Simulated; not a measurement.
# ZrS₂: geometry relaxation (part 1 of 2)

The run: geometry relaxation of ZrS₂ (slab, 6 atoms in the cell). Method and program: DFT PBE+D3(BJ), scalar-relativistic, plane waves, PAW, PAW set soft_1, no spin polarisation.

The structure derives from an entry of the Crystallography Open Database. The input holds or restrains some coordinates. Forces given for the steps count only the free coordinates. Figures and captions count atoms from 1; the log counts them from 0 in places.

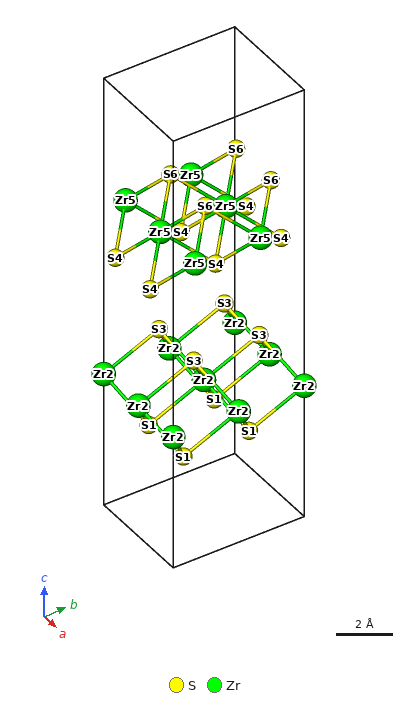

**Figure 1.** The starting structure (ball-and-stick view of the 2 × 2 repeat of the cell, with the vacuum cut short, seen slightly off an axis; atoms are numbered from 1 in the order of the input). An atom can appear more than once, as a periodic image. Near neighbours in the periodic cell (some may lie outside the picture): S has 3 Zr at 2.56 Å; Zr has 6 S at 2.56 Å.

## Input file
```yaml
crystal:
  lattice:
    - [3.6488385572, 0.0, 0.0]
    - [-1.8244192786, 3.1599868848, 0.0]
    - [0.0, 0.0, 23.3343004398]
  atoms:
    - { symbol: S, position: [0.6666666667, 0.3333333333, 0.1928491498] }
    - { symbol: Zr, position: [0.0, 0.0, 0.2553727832] }
    - { symbol: S, position: [0.3333333333, 0.6666666667, 0.3176677975] }
    - { symbol: S, position: [0.3333333333, 1.0, 0.4615538974] }
    - { symbol: Zr, position: [1.0, 1.3333333333, 0.5238484342] }
    - { symbol: S, position: [0.6666666667, 0.6666666667, 0.5863716848] }
basis:
  ecutwfc: 420
kpoints:
  mp_grid: { grid: [9, 9, 1] }
hamiltonian:
  xc: pbe
  pseudopotentials: { kind: paw, paw: { folder: soft_1 } }
  dispersion: d3bj
scf:
  occupations: { method: gaussian, width: 0.05 }
output:
  forces: true
  eigenvalues: true
relax:
  adjacent_minimum: "off"
  f_tol: 0.003
  max_steps: 20
  constraints: [{ site: 0 }, { sites: [1, 2, 3, 4, 5], fix: xy }]
efield:
  axis: 3
  dipole_correction: true
  ramp_width: 0.04
```

Machine: 1 thread of Arm Neoverse V1, 24 GiB of memory available, shared host.

Command:
```bash
dft run input.yaml --threads 1 --pin off --max-ram 3072MiB --backend cpu --events-out ev --progress --plain --runs-dir out
```

## What the program printed
```
Engine: dft, aarch64-unknown-linux-gnu
Pseudopotentials: kind: paw
Pseudopotential: S, paw, valence charge 6, recommended cutoff 420 eV (normal), [file]
Pseudopotential: Zr, paw, valence charge 12, recommended cutoff 420 eV (normal), [file]
Functional definition: PBE
  parameter kappa = 0.804
  parameter beta = 0.06672455060314922
  exchange = pbe_x(kappa = kappa, mu = beta*pi^2/3)
  correlation = pbe_c(beta = beta)
Crystal: 6 atoms, lattice volume = 269.051 Å³
Basis set: ecut = 420 eV, 5189 PW (Γ), exchange–correlation on 50×50×320 points (8 copies of the dense FFT grid, shifted against one another)
Bands: 30, of which v1, the nominal top of the filled ones, is band 24 counted from 1 (23 counted from 0)
Symmetry: 1 space group operations
k-points: 41 of 81 (time reversal used)
Non-local potential: S, projectors of the file, l = 0: 2, l = 1: 2, l = 2: 1
Non-local potential: Zr, projectors of the file, l = 0: 3, l = 1: 2, l = 2: 2, l = 3: 1
PAW form: soft (Blöchl's): semilocal exchange-correlation on the pseudo side does not see the compensation charge
PAW one-centre angular grid: S, 110 points (default); XC on 64 Gauss nodes
PAW one-centre angular grid: Zr, 590 points (default); XC on 64 Gauss nodes
Initial density: superposition of atomic densities (neutral atoms: chi_scale 0, normalization atom)
Initial wavefunctions: pseudopotential atomic-orbital guess
Functional: x = pbe(κ = 0.804, μ = 0.2195149727645171), c = pbe(β = 0.06672455060314922)
SCF iter   1: F=—  HF=-11988.657705 eV  |F-HF|=—  |Δ(HF+E_count)|=         —  Δρ=3.63e-2  dr2=5.64e0  ethr=3.10e-3  p=0.000 e·Å  D=4.34e-9 V/Å  ΔV_dip=-0.00 eV  dr2_dipole=1.06e-9  V_vac-E_F(+/−)=7.18/7.18 eV  ⟨swp⟩=8.3  Hψ=6745  notcnv=0
efield: sawtooth ramp at fractional position 0.8696 (placed from the atoms, in the widest stretch of the axis that holds none; the zero of the levels goes with the place), width 0.0400; the density the first Hamiltonian is built on has a dipole p = 0.000 e·Å; the dipole correction subtracts the counter field D = 4.34e-9 V/Å, which shifts the + side's vacuum level by -0.00 eV against the − side's; the planar-averaged density in the ramp window peaks in size at 2.8e-8 e/Å³
preconditioner: auto → Resta (q_TF=auto, 2.047 Å⁻¹)  ε∞=3.6  [insulator: Δε(μ)=1.947 eV  Ē_g=8.009 eV  σ=0.050 eV  W_gap=1.00  n_scr=32 (ndim 8)  ℏωp=12.8 eV  f_vac=0.458  D(μ)=0.00/eV (n_scr^D=0)  ε∞_Penn≈3.6  vacuum switching on, ρ_ref=4.7e-3 e/Å³]
SCF iter   2: F=—  HF=-11987.118560 eV  |F-HF|=—  |Δ(HF+E_count)|=    1.54e0  Δρ=1.40e-2  dr2=7.47e-1  ethr=3.10e-3  p=-0.000 e·Å  D=-2.11e-6 V/Å  ΔV_dip=0.00 eV  dr2_dipole=8.42e-10  V_vac-E_F(+/−)=6.74/6.74 eV  ⟨swp⟩=3.6  Hψ=2988  notcnv=0  defer=81
SCF iter   3: F=—  HF=-11987.014832 eV  |F-HF|=—  |Δ(HF+E_count)|=   1.04e-1  Δρ=6.86e-3  dr2=1.16e-1  ethr=1.56e-3  p=0.000 e·Å  D=2.37e-6 V/Å  ΔV_dip=-0.00 eV  dr2_dipole=1.63e-10  V_vac-E_F(+/−)=6.28/6.28 eV  ⟨swp⟩=2.0  Hψ=1796  notcnv=0  defer=81
SCF iter   4: F=—  HF=-11987.013852 eV  |F-HF|=—  |Δ(HF+E_count)|=   9.80e-4  Δρ=2.05e-3  dr2=1.34e-2  ethr=2.43e-4  p=-0.000 e·Å  D=-3.19e-6 V/Å  ΔV_dip=0.00 eV  dr2_dipole=6.28e-10  V_vac-E_F(+/−)=6.07/6.07 eV  ⟨swp⟩=2.0  Hψ=1892  notcnv=0  defer=81
SCF iter   5: F=—  HF=-11987.016650 eV  |F-HF|=—  |Δ(HF+E_count)|=   2.80e-3  Δρ=5.72e-4  dr2=4.97e-3  ethr=2.78e-5  p=0.000 e·Å  D=5.42e-6 V/Å  ΔV_dip=-0.00 eV  dr2_dipole=3.26e-9  V_vac-E_F(+/−)=5.90/5.90 eV  ⟨swp⟩=2.0  Hψ=1673  notcnv=0  defer=81
SCF iter   6: F=—  HF=-11987.016298 eV  |F-HF|=—  |Δ(HF+E_count)|=   3.52e-4  Δρ=2.88e-4  dr2=5.11e-4  ethr=1.03e-5  p=-0.000 e·Å  D=-2.41e-6 V/Å  ΔV_dip=0.00 eV  dr2_dipole=4.87e-10  V_vac-E_F(+/−)=5.92/5.92 eV  ⟨swp⟩=2.0  Hψ=1572  notcnv=0  defer=81
SCF iter   7: F=—  HF=-11987.016411 eV  |F-HF|=—  |Δ(HF+E_count)|=   1.13e-4  Δρ=7.89e-5  dr2=4.10e-5  ethr=1.06e-6  p=0.000 e·Å  D=2.12e-6 V/Å  ΔV_dip=-0.00 eV  dr2_dipole=4.11e-10  V_vac-E_F(+/−)=5.88/5.88 eV  ⟨swp⟩=2.0  Hψ=1755  notcnv=0  defer=81
SCF iter   8: F=—  HF=-11987.016516 eV  |F-HF|=—  |Δ(HF+E_count)|=   1.04e-4  Δρ=2.36e-5  dr2=4.52e-6  ethr=8.55e-8  p=-0.000 e·Å  D=-4.46e-6 V/Å  ΔV_dip=0.00 eV  dr2_dipole=1.66e-9  V_vac-E_F(+/−)=5.88/5.88 eV  ⟨swp⟩=2.0  Hψ=1702  notcnv=0  defer=81
iter 9 did not close the SCF: its close was put off until two iterations running show no level that it waits for move by more than its bar (scf_convergence_deferred on its scf_iter line)
SCF iter   9: F=-11987.016515 eV  HF=-11987.016515 eV  |F-HF|=1.18e-7  |Δ(HF+E_count)|=   3.43e-7  Δρ=3.89e-6  dr2=1.27e-7  ethr=4.69e-10  p=0.000 e·Å  D=1.38e-5 V/Å  ΔV_dip=-0.00 eV  dr2_dipole=1.82e-8  V_vac-E_F(+/−)=5.88/5.88 eV  ⟨swp⟩=14.8  Hψ=7723  notcnv=0
iter 10 did not close the SCF: its close was put off until two iterations running show no level that it waits for move by more than its bar (scf_convergence_deferred on its scf_iter line)
SCF iter  10: F=-11987.016515 eV  HF=-11987.016515 eV  |F-HF|=5.34e-8  |Δ(HF+E_count)|=   7.07e-9  Δρ=2.04e-6  dr2=4.67e-8  ethr=2.64e-10  p=-0.000 e·Å  D=-1.29e-5 V/Å  ΔV_dip=0.00 eV  dr2_dipole=1.46e-8  V_vac-E_F(+/−)=5.88/5.88 eV  ⟨swp⟩=3.0  Hψ=4672  notcnv=0
SCF iter  11: F=-11987.016515 eV  HF=-11987.016515 eV  |F-HF|=2.64e-10  |Δ(HF+E_count)|=   5.42e-9  Δρ=6.57e-7  dr2=2.40e-9  ethr=9.72e-11  p=0.000 e·Å  D=1.21e-6 V/Å  ΔV_dip=-0.00 eV  dr2_dipole=2.04e-10  V_vac-E_F(+/−)=5.88/5.88 eV  ⟨swp⟩=2.7  Hψ=3966  notcnv=0
SCF 1 converged in 11 iterations: F = -11987.016515 eV  dr2 = 2.40e-9
  greatest PAW one-centre occupation: 0.997 electrons in one spin orbital (limit 2), on the Zr atom at site 4 (counted from 0), in its partial waves of l = 0
relax step   1: F+E_penalty+E_count = -11987.01651528 eV  Δ(F+E_penalty+E_count) = +0.000e0 eV  max|allowed force component| = 7.216e-2 eV/Å  Δτ_max = 0.0000 Å  (11 SCF iters, dr2 threshold 2.25e-7 eV, accepted)
Initial density: handed on by an earlier stage of this run
Initial wavefunctions: those handed on with the density
iter 1 solved again at ethr=3.90e-4 eV; its pass at ethr=3.10e-3 eV (dr2=1.87e-1 eV) is discarded
SCF iter   1: F=—  HF=-11987.045114 eV  |F-HF|=—  |Δ(HF+E_count)|=         —  Δρ=7.78e-3  dr2=1.92e-1  ethr=3.90e-4  p=0.000 e·Å  D=1.19e-6 V/Å  ΔV_dip=-0.00 eV  dr2_dipole=1.22e-2  V_vac-E_F(+/−)=5.88/5.88 eV  ⟨swp⟩=1.9  Hψ=5925  notcnv=0  defer=76
efield: sawtooth ramp at fractional position 0.8696 (handed on by an earlier solve), width 0.0400; the density the first Hamiltonian is built on has a dipole p = 0.000 e·Å; the dipole correction subtracts the counter field D = 1.19e-6 V/Å, which shifts the + side's vacuum level by -0.00 eV against the − side's; the planar-averaged density in the ramp window peaks in size at 1.2e-7 e/Å³
preconditioner: auto → Resta (q_TF=auto, 2.047 Å⁻¹)  ε∞=4.1  [insulator: Δε(μ)=1.024 eV  Ē_g=7.224 eV  σ=0.050 eV  W_gap=1.00  n_scr=32 (ndim 8)  ℏωp=12.8 eV  f_vac=0.478  D(μ)=0.00/eV (n_scr^D=0)  ε∞_Penn≈4.1  vacuum switching on, ρ_ref=3.8e-3 e/Å³]
SCF iter   2: F=—  HF=-11987.028063 eV  |F-HF|=—  |Δ(HF+E_count)|=   1.71e-2  Δρ=3.73e-3  dr2=4.89e-2  ethr=3.90e-4  p=0.023 e·Å  D=1.52e-2 V/Å  ΔV_dip=-0.35 eV  dr2_dipole=7.31e-3  V_vac-E_F(+/−)=5.60/5.95 eV  ⟨swp⟩=3.0  Hψ=1870  notcnv=0  defer=76
SCF iter   3: F=—  HF=-11987.024966 eV  |F-HF|=—  |Δ(HF+E_count)|=   3.10e-3  Δρ=2.36e-3  dr2=1.54e-2  ethr=1.02e-4  p=0.003 e·Å  D=1.80e-3 V/Å  ΔV_dip=-0.04 eV  dr2_dipole=9.20e-4  V_vac-E_F(+/−)=5.85/5.89 eV  ⟨swp⟩=2.1  Hψ=1745  notcnv=0  defer=81
SCF iter   4: F=—  HF=-11987.024685 eV  |F-HF|=—  |Δ(HF+E_count)|=   2.81e-4  Δρ=3.20e-4  dr2=2.46e-4  ethr=3.20e-5  p=0.003 e·Å  D=2.21e-3 V/Å  ΔV_dip=-0.05 eV  dr2_dipole=4.73e-5  V_vac-E_F(+/−)=5.85/5.91 eV  ⟨swp⟩=2.3  Hψ=2195  notcnv=0  defer=81
SCF iter   5: F=—  HF=-11987.024776 eV  |F-HF|=—  |Δ(HF+E_count)|=   9.11e-5  Δρ=1.46e-4  dr2=1.79e-4  ethr=5.12e-7  p=0.001 e·Å  D=7.30e-4 V/Å  ΔV_dip=-0.02 eV  dr2_dipole=2.50e-5  V_vac-E_F(+/−)=5.87/5.89 eV  ⟨swp⟩=2.5  Hψ=2011  notcnv=0  defer=81
SCF iter   6: F=—  HF=-11987.024765 eV  |F-HF|=—  |Δ(HF+E_count)|=   1.05e-5  Δρ=5.35e-5  dr2=1.66e-5  ethr=3.73e-7  p=0.001 e·Å  D=9.66e-4 V/Å  ΔV_dip=-0.02 eV  dr2_dipole=8.52e-8  V_vac-E_F(+/−)=5.88/5.90 eV  ⟨swp⟩=2.1  Hψ=1426  notcnv=0  defer=81
SCF iter   7: F=—  HF=-11987.024765 eV  |F-HF|=—  |Δ(HF+E_count)|=   6.35e-7  Δρ=1.71e-5  dr2=2.34e-6  ethr=3.46e-8  p=0.001 e·Å  D=8.28e-4 V/Å  ΔV_dip=-0.02 eV  dr2_dipole=2.63e-8  V_vac-E_F(+/−)=5.88/5.90 eV  ⟨swp⟩=2.0  Hψ=1642  notcnv=0  defer=81
SCF iter   8: F=-11987.024765 eV  HF=-11987.024765 eV  |F-HF|=7.18e-8  |Δ(HF+E_count)|=   7.67e-8  Δρ=6.35e-6  dr2=2.32e-7  ethr=6.78e-10  p=0.001 e·Å  D=7.67e-4 V/Å  ΔV_dip=-0.02 eV  dr2_dipole=1.07e-8  V_vac-E_F(+/−)=5.88/5.90 eV  ⟨swp⟩=11.9  Hψ=7160  notcnv=0
SCF 2 converged in 8 iterations: F = -11987.024765 eV  dr2 = 2.32e-7
relax step   2: F+E_penalty+E_count = -11987.02476456 eV  Δ(F+E_penalty+E_count) = -8.249e-3 eV  max|allowed force component| = 1.364e-1 eV/Å  Δτ_max = 0.1949 Å  (8 SCF iters, dr2 threshold 3.25e-7 eV, accepted)
SCF iter   1: F=—  HF=-11987.028433 eV  |F-HF|=—  |Δ(HF+E_count)|=         —  Δρ=1.57e-3  dr2=7.68e-3  ethr=1.57e-4  p=0.001 e·Å  D=7.67e-4 V/Å  ΔV_dip=-0.02 eV  dr2_dipole=5.61e-4  V_vac-E_F(+/−)=5.88/5.90 eV  ⟨swp⟩=3.4  Hψ=3040  notcnv=0  defer=82
efield: sawtooth ramp at fractional position 0.8696 (handed on by an earlier solve), width 0.0400; the density the first Hamiltonian is built on has a dipole p = 0.001 e·Å; the dipole correction subtracts the counter field D = 7.67e-4 V/Å, which shifts the + side's vacuum level by -0.02 eV against the − side's; the planar-averaged density in the ramp window peaks in size at 1.2e-7 e/Å³
preconditioner: auto → Resta (q_TF=auto, 2.047 Å⁻¹)  ε∞=4.1  [insulator: Δε(μ)=1.029 eV  Ē_g=7.220 eV  σ=0.050 eV  W_gap=1.00  n_scr=32 (ndim 8)  ℏωp=12.8 eV  f_vac=0.478  D(μ)=0.00/eV (n_scr^D=0)  ε∞_Penn≈4.1  vacuum switching on, ρ_ref=3.8e-3 e/Å³]
SCF iter   2: F=—  HF=-11987.027448 eV  |F-HF|=—  |Δ(HF+E_count)|=   9.86e-4  Δρ=7.54e-4  dr2=1.61e-3  ethr=1.60e-5  p=0.006 e·Å  D=3.97e-3 V/Å  ΔV_dip=-0.09 eV  dr2_dipole=3.86e-4  V_vac-E_F(+/−)=5.83/5.92 eV  ⟨swp⟩=1.8  Hψ=1942  notcnv=0  defer=82
SCF iter   3: F=—  HF=-11987.027312 eV  |F-HF|=—  |Δ(HF+E_count)|=   1.35e-4  Δρ=4.56e-4  dr2=4.95e-4  ethr=3.35e-6  p=0.001 e·Å  D=8.39e-4 V/Å  ΔV_dip=-0.02 eV  dr2_dipole=2.40e-5  V_vac-E_F(+/−)=5.87/5.89 eV  ⟨swp⟩=2.1  Hψ=1635  notcnv=0  defer=82
SCF iter   4: F=—  HF=-11987.027370 eV  |F-HF|=—  |Δ(HF+E_count)|=   5.73e-5  Δρ=9.22e-5  dr2=4.71e-5  ethr=1.03e-6  p=0.001 e·Å  D=7.06e-4 V/Å  ΔV_dip=-0.02 eV  dr2_dipole=9.97e-6  V_vac-E_F(+/−)=5.88/5.89 eV  ⟨swp⟩=2.3  Hψ=1950  notcnv=0  defer=82
SCF iter   5: F=—  HF=-11987.027363 eV  |F-HF|=—  |Δ(HF+E_count)|=   6.33e-6  Δρ=3.89e-5  dr2=4.56e-6  ethr=9.80e-8  p=0.000 e·Å  D=2.92e-4 V/Å  ΔV_dip=-0.01 eV  dr2_dipole=1.62e-8  V_vac-E_F(+/−)=5.88/5.89 eV  ⟨swp⟩=2.0  Hψ=1750  notcnv=0  defer=82
SCF iter   6: F=-11987.027363 eV  HF=-11987.027364 eV  |F-HF|=6.99e-7  |Δ(HF+E_count)|=   3.03e-7  Δρ=1.03e-5  dr2=8.72e-7  ethr=2.42e-9  p=0.000 e·Å  D=2.12e-4 V/Å  ΔV_dip=-0.00 eV  dr2_dipole=9.85e-8  V_vac-E_F(+/−)=5.88/5.89 eV  ⟨swp⟩=13.0  Hψ=6840  notcnv=0
SCF 3 converged in 6 iterations: F = -11987.027363 eV  dr2 = 8.72e-7
relax step   3: F+E_penalty+E_count = -11987.02736302 eV  Δ(F+E_penalty+E_count) = -2.598e-3 eV  max|allowed force component| = 6.030e-3 eV/Å  Δτ_max = 0.0390 Å  (6 SCF iters, dr2 threshold 1.16e-6 eV, accepted)
iter 1 solved again at ethr=1.82e-9 eV; its pass at ethr=3.10e-3 eV (dr2=8.73e-7 eV) is discarded
SCF iter   1: F=—  HF=-11987.027348 eV  |F-HF|=—  |Δ(HF+E_count)|=         —  Δρ=1.04e-5  dr2=8.71e-7  ethr=1.82e-9  p=0.000 e·Å  D=2.12e-4 V/Å  ΔV_dip=-0.00 eV  dr2_dipole=9.85e-8  V_vac-E_F(+/−)=5.88/5.89 eV  ⟨swp⟩=1.0  Hψ=3444  notcnv=0
efield: sawtooth ramp at fractional position 0.8696 (handed on by an earlier solve), width 0.0400; the density the first Hamiltonian is built on has a dipole p = 0.000 e·Å; the dipole correction subtracts the counter field D = 2.12e-4 V/Å, which shifts the + side's vacuum level by -0.00 eV against the − side's; the planar-averaged density in the ramp window peaks in size at 1.2e-7 e/Å³
preconditioner: auto → Resta (q_TF=auto, 2.047 Å⁻¹)  ε∞=4.1  [insulator: Δε(μ)=1.037 eV  Ē_g=7.228 eV  σ=0.050 eV  W_gap=1.00  n_scr=32 (ndim 8)  ℏωp=12.8 eV  f_vac=0.478  D(μ)=0.00/eV (n_scr^D=0)  ε∞_Penn≈4.1  vacuum switching on, ρ_ref=3.8e-3 e/Å³]
SCF iter   2: F=—  HF=-11987.027364 eV  |F-HF|=—  |Δ(HF+E_count)|=   1.56e-5  Δρ=5.61e-6  dr2=2.81e-7  ethr=1.81e-9  p=0.000 e·Å  D=1.58e-4 V/Å  ΔV_dip=-0.00 eV  dr2_dipole=6.39e-11  V_vac-E_F(+/−)=5.88/5.89 eV  ⟨swp⟩=2.0  Hψ=1575  notcnv=0
SCF iter   3: F=—  HF=-11987.027364 eV  |F-HF|=—  |Δ(HF+E_count)|=   1.07e-8  Δρ=3.67e-6  dr2=6.10e-8  ethr=5.86e-10  p=0.000 e·Å  D=1.52e-4 V/Å  ΔV_dip=-0.00 eV  dr2_dipole=8.24e-9  V_vac-E_F(+/−)=5.88/5.89 eV  ⟨swp⟩=2.0  Hψ=1365  notcnv=0
SCF iter   4: F=-11987.027364 eV  HF=-11987.027364 eV  |F-HF|=4.25e-9  |Δ(HF+E_count)|=   6.12e-9  Δρ=1.13e-6  dr2=8.64e-9  ethr=1.87e-11  p=0.000 e·Å  D=1.11e-4 V/Å  ΔV_dip=-0.00 eV  dr2_dipole=3.02e-12  V_vac-E_F(+/−)=5.88/5.89 eV  ⟨swp⟩=4.0  Hψ=5589  notcnv=0
SCF 4 converged in 4 iterations: F = -11987.027364 eV  dr2 = 8.64e-9
relax step   4: F+E_penalty+E_count = -11987.02736367 eV  Δ(F+E_penalty+E_count) = -6.500e-7 eV  max|allowed force component| = 5.930e-3 eV/Å  Δτ_max = 0.0000 Å  (4 SCF iters, accepted)
```
